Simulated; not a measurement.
**WO+ (doublet): one geometry, many settings**

Aim: run WO+ (doublet) at one geometry under a spread of methods and options, and see what each costs and gives.

Method: the settings change from run to run; program: unnamed code, Gaussian basis.

6 further runs of the same task are left out: 1 that didn't finish, 5 set aside as unsound or not needed. Runs told in other sessions of the task aren't counted.

## 1. The system

The geometry is a PBE0/def2-TZVP stationary point (not a proven minimum). No spin-orbit coupling is included. Elements past krypton take def2 core potentials.

2 atoms, charge 1, spin multiplicity 2.

Atoms are counted from 1 here; the program's logs count them from 0.

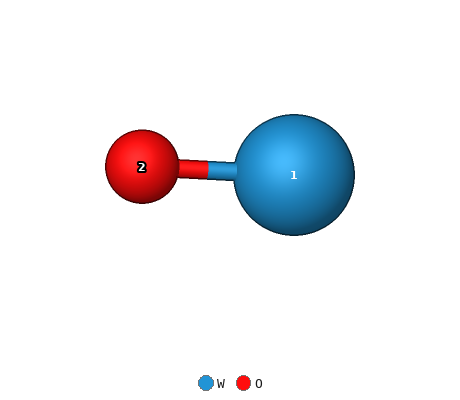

The geometry (tungsten blue, oxygen red); atoms are numbered from 1 in the order of the file.

## 2. CASSCF(7,5)/def2-SVP

Contents of in.yaml:

```yaml
crystal:
  periodic: [false, false, false]
  atoms:
    - {symbol: W, position_ang: [0.000000, 0.000000, 0.000000]}
    - {symbol: O, position_ang: [0.000000, 0.000000, 1.631200]}
basis:
  gaussian: {orbitals: def2-SVP}
total_charge: 1
magnetization: {spin_polarized: false, initial_magnetization: 1}
correlation: {active_space: {window: {electrons: 7, orbitals: 5}, states: [{multiplicity: 2, weights: [1, 1]}], root: 0}}
```

Run with:

```sh
$ dft run in.yaml --threads 1 --pin off --events-out ev --progress --plain --max-ram 2393MiB
```

What it wrote:

```text
Functional definition: HF
  name "HF"
  cite "Fock, Z. Phys. 61, 126 (1930) doi:10.1007/BF01340294"
  parent pbe
  exchange = exact_x
  correlation = 0
814 factors; integrals over basis functions are off by at most 1.1e-7 eV
mean field evaluation 1: about -3815.5359 eV, gradient 8.6e1 eV
mean field evaluation 2: about -3815.6331 eV, gradient 8.6e1 eV
mean field evaluation 4: about -3830.3690 eV, gradient 1.9e1 eV
mean field evaluation 8: about -3831.1979 eV, gradient 1.3e0 eV
mean field evaluation 16: about -3831.2016 eV, gradient 3.9e-3 eV
mean field evaluation 32: about -3830.2319 eV, gradient 1.8e1 eV
mean field evaluation 64: about -3831.2016 eV, gradient 4.1e-6 eV
mean field evaluation 96: about -3831.7234 eV, gradient 2.0e-1 eV
mean field evaluation 128: about -3831.6076 eV, gradient 3.8e-1 eV
mean field evaluation 160: about -3827.4024 eV, gradient 3.9e0 eV
mean field evaluation 192: about -3824.2293 eV, gradient 3.8e1 eV
mean field evaluation 224: about -3824.6475 eV, gradient 3.2e0 eV
mean field evaluation 256: about -3831.4738 eV, gradient 4.1e-3 eV
mean field -3831.72364548 eV, -140.8132467357 hartree, gradient 3.2e-6 eV, S^2 0.750000; 16 other end points of the search recorded, 0 dependent functions left out
reference -3831.72364548 eV, -140.8132467357 hartree; 11, 10 occupied and 35, 36 virtual orbitals, 814 factors
state -3832.54922473 eV, -140.8435862137 hartree
state -3832.10281885 eV, -140.8271811001 hartree
the orbitals are reached from a further start. From the first start the search ends at -3832.19356776 eV, -140.8305160610 hartree
Total energy: -3832.54922473 eV, -140.8435862137 hartree
```

Run time: 6.5 s. Hardware: 1 thread of Arm Neoverse V1, shared host.

From the report: 50 determinants; active occupations (of the averaged states) 2.00, 1.91, 1.50, 1.50, 0.09.

## 3. BCCD(T) on ROHF/def2-SVP

Contents of in.yaml:

```yaml
crystal:
  periodic: [false, false, false]
  atoms:
    - {symbol: W, position_ang: [0.000000, 0.000000, 0.000000]}
    - {symbol: O, position_ang: [0.000000, 0.000000, 1.631200]}
basis:
  gaussian: {orbitals: def2-SVP, fitting: {mean_field: def2-universal-jkfit}}
total_charge: 1
magnetization: {spin_polarized: false, initial_magnetization: 1}
correlation: {method: bccd_t, electrons: valence}
output: {forces: true}
```

Launched as before.

What it wrote (excerpt; [...] marks lines left out):

```text
Functional definition: HF
  name "HF"
  cite "Fock, Z. Phys. 61, 126 (1930) doi:10.1007/BF01340294"
  parent pbe
[...]
304 factors; integrals over basis functions are off by at most 9.4e-2 eV
[...]
mean field -3831.72123388 eV, -140.8131581112 hartree, gradient 1.5e-6 eV, S^2 0.750000; 20 other end points of the search recorded, 0 dependent functions left out
[...]
determinant -3831.72123388 eV, -140.8131581112 hartree, with singles and doubles -3843.52259948 eV, -141.2468502978 hartree
determinant -3831.47137724 eV, -140.8039760489 hartree, with singles and doubles -3843.20416819 eV, -141.2351481636 hartree
determinant -3831.47137724 eV, -140.8039760489 hartree, with singles and doubles -3843.20416851 eV, -141.2351481752 hartree
determinant -3831.19912365 eV, -140.7939709143 hartree, with singles and doubles -3843.68108229 eV, -141.2526744335 hartree
[...]
determinant -3830.81561068 eV, -140.7798770725 hartree, with singles and doubles -3842.95728104 eV, -141.2260752282 hartree
unrestricted determinant -3832.77342917 eV, -140.8518255750 hartree, S^2 1.8279
1 core orbitals not correlated: weight in the atoms' cores, before any rotation towards them, 1.000 or more for the frozen orbitals, at most 0.000 for the correlated occupied ones
reference -3831.19912365 eV, -140.7939709143 hartree; 10, 9 occupied and 35, 36 virtual orbitals, 304 factors
second order -13.34784747 eV of doubles, -0.04859327 eV of singles
cycle   1  -12.30827762 eV  change    2.0e-1 eV  update   5.7e-2
[...]
cycle  15  -12.39449452 eV  change    6.2e-7 eV  update   2.0e-6
perturbative correction -0.95766194 eV, -0.0351934272 hartree
[...]
Total energy: -3844.55128011 eV, -141.2846536137 hartree
Atom 0 at     0.000000     0.000000     0.000000 Å, force    -0.000000     0.000000    -2.297613 eV/Å
Atom 1 at     0.000000     0.000000     1.631200 Å, force     0.000000    -0.000000     2.297613 eV/Å
Dipole moment:     0.000000     0.000000    -0.587133 e Å
```

Wall time 39 s (1 thread of Arm Neoverse V1, shared host).

From the report: correlation -13.3522 eV; largest double amplitude 0.24.

## 4. CCSD/def2-SVP

Contents of in.yaml:

```yaml
crystal:
  periodic: [false, false, false]
  atoms:
    - {symbol: W, position_ang: [0.000000, 0.000000, 0.000000]}
    - {symbol: O, position_ang: [0.000000, 0.000000, 1.631200]}
basis:
  gaussian: {orbitals: def2-SVP}
total_charge: 1
magnetization: {spin_polarized: false, initial_magnetization: 1}
hamiltonian: {xc: {name: r2SCAN}, pseudopotentials: {relativity: scalar}}
correlation: {method: ccsd, electrons: outside_noble_gas, diis_vectors: 12}
```

Same command.

What it wrote (excerpt; [...] marks lines left out):

```text
Functional definition: r2SCAN
  name "r2SCAN"
  cite "Furness, Kaplan, Ning, Perdew & Sun, J. Phys. Chem. Lett. 11, 8208 (2020) doi:10.1021/acs.jpclett.0c02405"
  cite "Furness, Kaplan, Ning, Perdew & Sun, J. Phys. Chem. Lett. 11, 9248 (2020) doi:10.1021/acs.jpclett.0c03077"
  parent r2scan
[...]
443 factors; integrals over basis functions are off by at most 9.5e-4 eV
[...]
mean field -3860.80068642 eV, -141.8818082811 hartree, gradient 2.7e-6 eV, S^2 0.750000; 11 other end points of the search recorded, 0 dependent functions left out
[...]
unrestricted determinant -3834.11643466 eV, -140.9011801163 hartree, S^2 1.8293
5 core orbitals not correlated: weight in the atoms' cores, before any rotation towards them, 0.965 or more for the frozen orbitals, at most 0.030 for the correlated occupied ones
reference -3832.28398131 eV, -140.8338386979 hartree; 6, 5 occupied and 35, 36 virtual orbitals, 443 factors
second order -10.50934863 eV of doubles, -0.55088030 eV of singles
cycle   1  -7.54857816 eV  change     3.4e0 eV  update   3.1e-1
[...]
cycle  36  -9.24193137 eV  change   -2.3e-6 eV  update   3.6e-6
WARN: the results are in doubt because among natural orbitals the method converges to other amplitudes
Total energy: -3841.52591269 eV, -141.1734734114 hartree
Relativity: scalar
In doubt: among natural orbitals the method converges to other amplitudes
```

Run time: 41 s. Hardware: 1 thread of Arm Neoverse V1, shared host.

From the report: correlation -9.2419 eV; T1 0.154; largest double amplitude 0.42. The orbitals are Kohn-Sham ones, so correlation energy and T1 don't compare with those on Hartree-Fock orbitals. The program marks this result as in doubt; its last lines say why.

## 5. The runs in one table

 † marks a result that the program doubts.

```csv
level,correlated,functions,energy (eV),time
"CASSCF(7,5)/def2-SVP (lowest root of an average)",,46,-3832.5492,6.5 s
BCCD(T) on ROHF/def2-SVP,valence,46,-3844.5513,39 s
"CCSD/def2-SVP (on r2SCAN orbitals, relativity set) †",outside noble gas,46,-3841.5259,41 s
```

## 6. Results

| quantity | value |
| --- | --- |
| runs | 3 |
| quickest | CASSCF(7,5)/def2-SVP (lowest root of an average), 6.5 s |
| slowest | CCSD/def2-SVP (on r2SCAN orbitals, relativity set) †, 41 s |

**Reading.** Total energies in different bases, with other cores or another treatment of relativity can't be set against each other. CCSD/def2-SVP (on r2SCAN orbitals, relativity set) † took 6 times as long as CASSCF(7,5)/def2-SVP (lowest root of an average); the jobs differ in more than the method.
